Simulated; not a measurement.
# NH3O (triplet): one geometry, many settings at distance O1–H3 along a hydrogen transfer = 0.960 Å

What do other methods and options give for NH3O (triplet) at this geometry, and how long do they take?

The runs use an electronic-structure code, Gaussian basis; the settings change from run to run.

10 further runs of the same task are left out: 9 that didn't finish, 1 set aside as unsound or not needed.

### Step 1. The system

The geometry derives from fragments relaxed apart (PBE0/def2-TZVP) and kept rigid, so it is no stationary point. A hydrogen atom is moved between rigid fragments.

5 atoms, charge 0, spin multiplicity 3.

Atoms are counted from 1 here; the program's logs count them from 0.

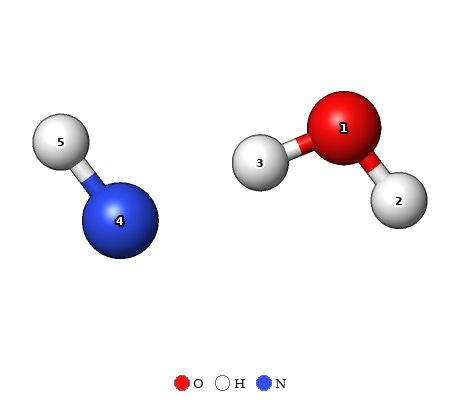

The structure; oxygen red, hydrogen white, nitrogen blue; atoms are numbered from 1 in the order of the file.

### Step 2. CCSD on ROHF/cc-pVDZ

Input file in.yaml:

```yaml
crystal:
  periodic: [false, false, false]
  atoms:
    - {symbol: O, position_ang: [-1.194965, 0.002370, 0.000000]}
    - {symbol: H, position_ang: [-1.444275, 0.928945, 0.000000]}
    - {symbol: H, position_ang: [-0.235436, 0.002370, 0.000000]}
    - {symbol: N, position_ang: [1.368035, 0.002370, 0.000000]}
    - {symbol: H, position_ang: [1.637117, -1.001857, 0.000000]}
basis:
  gaussian: {orbitals: cc-pVDZ}
magnetization: {spin_polarized: false, initial_magnetization: 2}
correlation: {method: ccsd, electrons: outside_noble_gas}
output: {forces: true}
```

On the command line:

```bash
$ dft run in.yaml --threads 1 --pin off --events-out ev --progress --plain --max-ram 2393MiB
```

Standard output:

```text
Functional definition: HF
  name "HF"
  cite "Fock, Z. Phys. 61, 126 (1930) doi:10.1007/BF01340294"
  parent pbe
  exchange = exact_x
  correlation = 0
397 factors; integrals over basis functions are off by at most 1.5e-3 eV
mean field evaluation 1: about -3561.6735 eV, gradient 3.2e1 eV
mean field evaluation 2: about -3561.7016 eV, gradient 3.2e1 eV
mean field evaluation 4: about -3563.9653 eV, gradient 2.5e0 eV
mean field evaluation 8: about -3563.9960 eV, gradient 1.9e-1 eV
mean field evaluation 16: about -3561.6734 eV, gradient 3.2e1 eV
mean field -3563.99641527 eV, -130.9744524976 hartree, gradient 1.5e-6 eV, S^2 2.000000; 0 other end points of the search recorded, 0 dependent functions left out
mean field evaluation 32: about -3564.1967 eV, gradient 2.9e-4 eV
2 core orbitals not correlated: weight in the atoms' cores, before any rotation towards them, 1.000 or more for the frozen orbitals, at most 0.000 for the correlated occupied ones
reference -3563.99641527 eV, -130.9744524976 hartree; 8, 6 occupied and 33, 35 virtual orbitals, 397 factors
second order -8.53581811 eV of doubles, -0.12042688 eV of singles
cycle   1  -9.18141579 eV  change   -5.2e-1 eV  update   5.2e-2
cycle   2  -9.39642696 eV  change   -2.2e-1 eV  update   1.7e-2
cycle   3  -9.43302023 eV  change   -3.7e-2 eV  update   9.4e-3
cycle   4  -9.43376446 eV  change   -7.4e-4 eV  update   4.1e-3
cycle   5  -9.43366217 eV  change    1.0e-4 eV  update   2.4e-3
cycle   6  -9.43424902 eV  change   -5.9e-4 eV  update   1.1e-3
cycle   7  -9.43429090 eV  change   -4.2e-5 eV  update   5.3e-4
cycle   8  -9.43438421 eV  change   -9.3e-5 eV  update   3.0e-4
cycle   9  -9.43439257 eV  change   -8.4e-6 eV  update   1.5e-4
cycle  10  -9.43436460 eV  change    2.8e-5 eV  update   7.4e-5
cycle  11  -9.43438952 eV  change   -2.5e-5 eV  update   3.2e-5
cycle  12  -9.43438635 eV  change    3.2e-6 eV  update   1.0e-5
cycle  13  -9.43438695 eV  change   -6.0e-7 eV  update   4.5e-6
cycle  14  -9.43438649 eV  change    4.6e-7 eV  update   2.2e-6
cycle  15  -9.43438563 eV  change    8.6e-7 eV  update   1.1e-6
the calculation of the forces begins
Total energy: -3573.43080090 eV, -131.3211597748 hartree
Atom 0 at    -1.194965     0.002370     0.000000 Å, force    -1.141246    -0.638790     0.000000 eV/Å
Atom 1 at    -1.444275     0.928945     0.000000 Å, force     0.200166     0.258551     0.000000 eV/Å
Atom 2 at    -0.235436     0.002370     0.000000 Å, force    -0.280333     0.511851    -0.000000 eV/Å
Atom 3 at     1.368035     0.002370     0.000000 Å, force     1.005587     0.316678    -0.000000 eV/Å
Atom 4 at     1.637117    -1.001857     0.000000 Å, force     0.215825    -0.448289    -0.000000 eV/Å
Dipole moment:     0.421601     0.005969     0.000000 e Å
```

It took 2.7 s on 1 thread of Arm Neoverse V2, shared host.

From the report: correlation -9.4344 eV; T1 0.016; largest double amplitude 0.05.

### Step 3. CCSD/cc-pVDZ

Changes to in.yaml since step 2:

```diff
@@ -11,3 +11,3 @@
 magnetization: {spin_polarized: false, initial_magnetization: 2}
-correlation: {method: ccsd, electrons: outside_noble_gas}
-output: {forces: true}
+hamiltonian: {xc: {name: PBE0}}
+correlation: {method: ccsd, electrons: outside_noble_gas, diis_vectors: 4}
```

The command is unchanged.

Standard output:

```text
Functional definition: PBE0
  name "PBE0"
  cite "Adamo & Barone, J. Chem. Phys. 110, 6158 (1999) doi:10.1063/1.478522"
  cite "Perdew, Burke & Ernzerhof, Phys. Rev. Lett. 77, 3865 (1996) doi:10.1103/PhysRevLett.77.3865"
  parent pbe
  parameter a = 0.25
  parameter kappa = 0.804
  parameter beta = 0.06672455060314922
  exchange = (1 - a)*pbe_x(kappa = kappa, mu = beta*pi^2/3) + a*exact_x
  correlation = pbe_c(beta = beta)
397 factors; integrals over basis functions are off by at most 1.5e-3 eV
mean field evaluation 1: about -3574.6011 eV, gradient 4.5e1 eV
mean field evaluation 2: about -3574.7008 eV, gradient 4.5e1 eV
mean field evaluation 4: about -3574.8730 eV, gradient 3.3e1 eV
mean field evaluation 8: about -3578.1608 eV, gradient 6.9e-1 eV
mean field evaluation 16: about -3578.1747 eV, gradient 9.0e-3 eV
mean field evaluation 32: about -3577.7188 eV, gradient 3.4e0 eV
mean field -3578.17474413 eV, -131.4954964727 hartree, gradient 2.5e-6 eV, S^2 2.000000; 1 other end points of the search recorded, 0 dependent functions left out
2 core orbitals not correlated: weight in the atoms' cores, before any rotation towards them, 1.000 or more for the frozen orbitals, at most 0.000 for the correlated occupied ones
reference -3563.74107625 eV, -130.9650689618 hartree; 8, 6 occupied and 33, 35 virtual orbitals, 397 factors
second order -8.77872813 eV of doubles, -0.29402449 eV of singles
cycle   1  -9.39174668 eV  change   -3.2e-1 eV  update   5.8e-2
cycle   2  -9.56730929 eV  change   -1.8e-1 eV  update   2.5e-2
cycle   3  -9.65088564 eV  change   -8.4e-2 eV  update   8.5e-3
cycle   4  -9.65612306 eV  change   -5.2e-3 eV  update   3.7e-3
cycle   5  -9.65651971 eV  change   -4.0e-4 eV  update   1.7e-3
cycle   6  -9.65664604 eV  change   -1.3e-4 eV  update   7.8e-4
cycle   7  -9.65683035 eV  change   -1.8e-4 eV  update   3.3e-4
cycle   8  -9.65709063 eV  change   -2.6e-4 eV  update   1.4e-4
cycle   9  -9.65718566 eV  change   -9.5e-5 eV  update   7.1e-5
cycle  10  -9.65720507 eV  change   -1.9e-5 eV  update   2.7e-5
cycle  11  -9.65722560 eV  change   -2.1e-5 eV  update   1.7e-5
cycle  12  -9.65722837 eV  change   -2.8e-6 eV  update   9.4e-6
Total energy: -3573.39830463 eV, -131.3199655587 hartree
```

It took 1.7 s on 1 thread of Arm Neoverse V2, shared host.

From the report: correlation -9.6572 eV; T1 0.017; largest double amplitude 0.05. The orbitals are Kohn-Sham ones, so correlation energy and T1 don't compare with those on Hartree-Fock orbitals.

### Step 4. MP2 on ROHF/cc-pVDZ

Changes to in.yaml since step 3:

```diff
@@ -11,3 +11,2 @@
 magnetization: {spin_polarized: false, initial_magnetization: 2}
-hamiltonian: {xc: {name: PBE0}}
-correlation: {method: ccsd, electrons: outside_noble_gas, diis_vectors: 4}
+correlation: {method: mp2, electrons: outside_noble_gas}
```

The command is unchanged.

Standard output:

```text
Functional definition: HF
  name "HF"
  cite "Fock, Z. Phys. 61, 126 (1930) doi:10.1007/BF01340294"
  parent pbe
  exchange = exact_x
  correlation = 0
397 factors; integrals over basis functions are off by at most 1.5e-3 eV
mean field evaluation 1: about -3561.6735 eV, gradient 3.2e1 eV
mean field evaluation 2: about -3561.7016 eV, gradient 3.2e1 eV
mean field evaluation 4: about -3563.9653 eV, gradient 2.5e0 eV
mean field evaluation 8: about -3563.9960 eV, gradient 1.9e-1 eV
mean field evaluation 16: about -3563.9964 eV, gradient 1.5e-6 eV
mean field -3563.99641527 eV, -130.9744524976 hartree, gradient 1.5e-6 eV, S^2 2.000000; 0 other end points of the search recorded, 0 dependent functions left out
2 core orbitals not correlated: weight in the atoms' cores, before any rotation towards them, 1.000 or more for the frozen orbitals, at most 0.000 for the correlated occupied ones
reference -3563.99641527 eV, -130.9744524976 hartree; 8, 6 occupied and 33, 35 virtual orbitals, 397 factors
second order -8.53581811 eV of doubles, -0.12042688 eV of singles
Total energy: -3572.65266026 eV, -131.2925636336 hartree
```

It took 0.27 s on 1 thread of Arm Neoverse V2, shared host.

### Step 5. BCCD(T) on ROHF/cc-pVDZ

Changes to in.yaml since step 4:

```diff
@@ -11,2 +11,4 @@
 magnetization: {spin_polarized: false, initial_magnetization: 2}
-correlation: {method: mp2, electrons: outside_noble_gas}
+correlation: {method: bccd_t, electrons: outside_noble_gas}
+scf: {lower_state_search: off}
+output: {forces: true}
```

Same command.

Standard output:

```text
Functional definition: HF
  name "HF"
  cite "Fock, Z. Phys. 61, 126 (1930) doi:10.1007/BF01340294"
  parent pbe
  exchange = exact_x
  correlation = 0
these checks for a lower state are left out or cut short: starts, cluster_reference, orbital_swaps, neighbouring_geometries, increment
397 factors; integrals over basis functions are off by at most 1.5e-3 eV
mean field evaluation 1: about -3561.6735 eV, gradient 3.2e1 eV
mean field evaluation 2: about -3561.7016 eV, gradient 3.2e1 eV
mean field evaluation 4: about -3563.9653 eV, gradient 2.5e0 eV
mean field evaluation 8: about -3563.9960 eV, gradient 1.9e-1 eV
mean field evaluation 16: about -3563.9964 eV, gradient 1.5e-6 eV
mean field -3563.99641527 eV, -130.9744524976 hartree, gradient 1.5e-6 eV, S^2 2.000000; 0 other end points of the search recorded, 0 dependent functions left out
2 core orbitals not correlated: weight in the atoms' cores, before any rotation towards them, 1.000 or more for the frozen orbitals, at most 0.000 for the correlated occupied ones
reference -3563.99641527 eV, -130.9744524976 hartree; 8, 6 occupied and 33, 35 virtual orbitals, 397 factors
second order -8.53581811 eV of doubles, -0.12042688 eV of singles
cycle   1  -9.19842687 eV  change   -5.4e-1 eV  update   5.2e-2
cycle   2  -9.39979242 eV  change   -2.0e-1 eV  update   1.7e-2
cycle   3  -9.43181167 eV  change   -3.2e-2 eV  update   9.8e-3
cycle   4  -9.43016198 eV  change    1.6e-3 eV  update   4.3e-3
cycle   5  -9.42877534 eV  change    1.4e-3 eV  update   2.5e-3
cycle   6  -9.42865443 eV  change    1.2e-4 eV  update   1.1e-3
cycle   7  -9.42853351 eV  change    1.2e-4 eV  update   5.7e-4
cycle   8  -9.42857561 eV  change   -4.2e-5 eV  update   3.3e-4
cycle   9  -9.42860046 eV  change   -2.5e-5 eV  update   1.6e-4
cycle  10  -9.42858355 eV  change    1.7e-5 eV  update   8.1e-5
cycle  11  -9.42861356 eV  change   -3.0e-5 eV  update   3.5e-5
cycle  12  -9.42860735 eV  change    6.2e-6 eV  update   1.1e-5
cycle  13  -9.42860799 eV  change   -6.4e-7 eV  update   4.4e-6
cycle  14  -9.42860699 eV  change    1.0e-6 eV  update   2.0e-6
cycle  15  -9.42860627 eV  change    7.3e-7 eV  update   1.1e-6
perturbative correction -0.15199273 eV, -0.0055856296 hartree
the calculation of the forces begins
Total energy: -3573.57701426 eV, -131.3265330166 hartree
Atom 0 at    -1.194965     0.002370     0.000000 Å, force    -1.227211    -0.724073    -0.000000 eV/Å
Atom 1 at    -1.444275     0.928945     0.000000 Å, force     0.199845     0.330308     0.000000 eV/Å
Atom 2 at    -0.235436     0.002370     0.000000 Å, force    -0.143208     0.520048    -0.000000 eV/Å
Atom 3 at     1.368035     0.002370     0.000000 Å, force     0.943225     0.379610    -0.000000 eV/Å
Atom 4 at     1.637117    -1.001857     0.000000 Å, force     0.227349    -0.505893    -0.000000 eV/Å
Dipole moment:     0.416867     0.006141     0.000000 e Å
Checks for a lower state left out: starts, cluster_reference, orbital_swaps, neighbouring_geometries, increment
```

It took 4.8 s on 1 thread of Arm Neoverse V2, shared host.

From the report: correlation -9.5806 eV; largest double amplitude 0.05.

### Step 6. CASSCF(10,6)/cc-pVDZ

Changes to in.yaml since step 5:

```diff
@@ -11,4 +11,2 @@
 magnetization: {spin_polarized: false, initial_magnetization: 2}
-correlation: {method: bccd_t, electrons: outside_noble_gas}
-scf: {lower_state_search: off}
-output: {forces: true}
+correlation: {active_space: {window: {electrons: 10, orbitals: 6}, states: [{multiplicity: 3, weights: [1, 1]}], root: 0}}
```

Same command.

Standard output:

```text
Functional definition: HF
  name "HF"
  cite "Fock, Z. Phys. 61, 126 (1930) doi:10.1007/BF01340294"
  parent pbe
  exchange = exact_x
  correlation = 0
752 factors; integrals over basis functions are off by at most 2.3e-7 eV
mean field evaluation 1: about -3561.6735 eV, gradient 3.2e1 eV
mean field evaluation 2: about -3561.7016 eV, gradient 3.2e1 eV
mean field evaluation 4: about -3563.9654 eV, gradient 2.5e0 eV
mean field evaluation 8: about -3563.9961 eV, gradient 1.9e-1 eV
mean field -3563.99644509 eV, -130.9744535936 hartree, gradient 1.5e-6 eV, S^2 2.000000; 0 other end points of the search recorded, 0 dependent functions left out
reference -3563.99644509 eV, -130.9744535936 hartree; 10, 8 occupied and 33, 35 virtual orbitals, 752 factors
state -3563.93380079 eV, -130.9721514579 hartree
state -3560.14243486 eV, -130.8328213301 hartree
Total energy: -3563.93380079 eV, -130.9721514579 hartree
```

Wall time 0.78 s (1 thread of Arm Neoverse V2, shared host).

From the report: 36 determinants; active occupations (of the averaged states) 2.00, 2.00, 2.00, 1.50, 1.50, 1.00.

### Step 7. HF/cc-pVDZ

Changes to in.yaml since step 6:

```diff
@@ -11,2 +11,3 @@
 magnetization: {spin_polarized: false, initial_magnetization: 2}
-correlation: {active_space: {window: {electrons: 10, orbitals: 6}, states: [{multiplicity: 3, weights: [1, 1]}], root: 0}}
+hamiltonian: {xc: hf}
+output: {orbitals: {seedname: orbitals}}
```

The command is unchanged.

Standard output:

```text
Functional definition: HF
  name "HF"
  cite "Fock, Z. Phys. 61, 126 (1930) doi:10.1007/BF01340294"
  parent pbe
  exchange = exact_x
  correlation = 0
397 factors; integrals over basis functions are off by at most 1.5e-3 eV
mean field evaluation 1: about -3561.6735 eV, gradient 3.2e1 eV
mean field evaluation 2: about -3561.7016 eV, gradient 3.2e1 eV
mean field evaluation 4: about -3563.9653 eV, gradient 2.5e0 eV
mean field evaluation 8: about -3563.9960 eV, gradient 1.9e-1 eV
mean field -3563.99641527 eV, -130.9744524976 hartree, gradient 1.3e-5 eV, S^2 2.000000; 0 other end points of the search recorded, 0 dependent functions left out
reference -3563.99641527 eV, -130.9744524976 hartree; 10, 8 occupied and 33, 35 virtual orbitals, 397 factors
Total energy: -3563.99641527 eV, -130.9744524976 hartree
```

It took 0.15 s on 1 thread of Arm Neoverse V2, shared host.

(Part 1 of 2 ends here.)
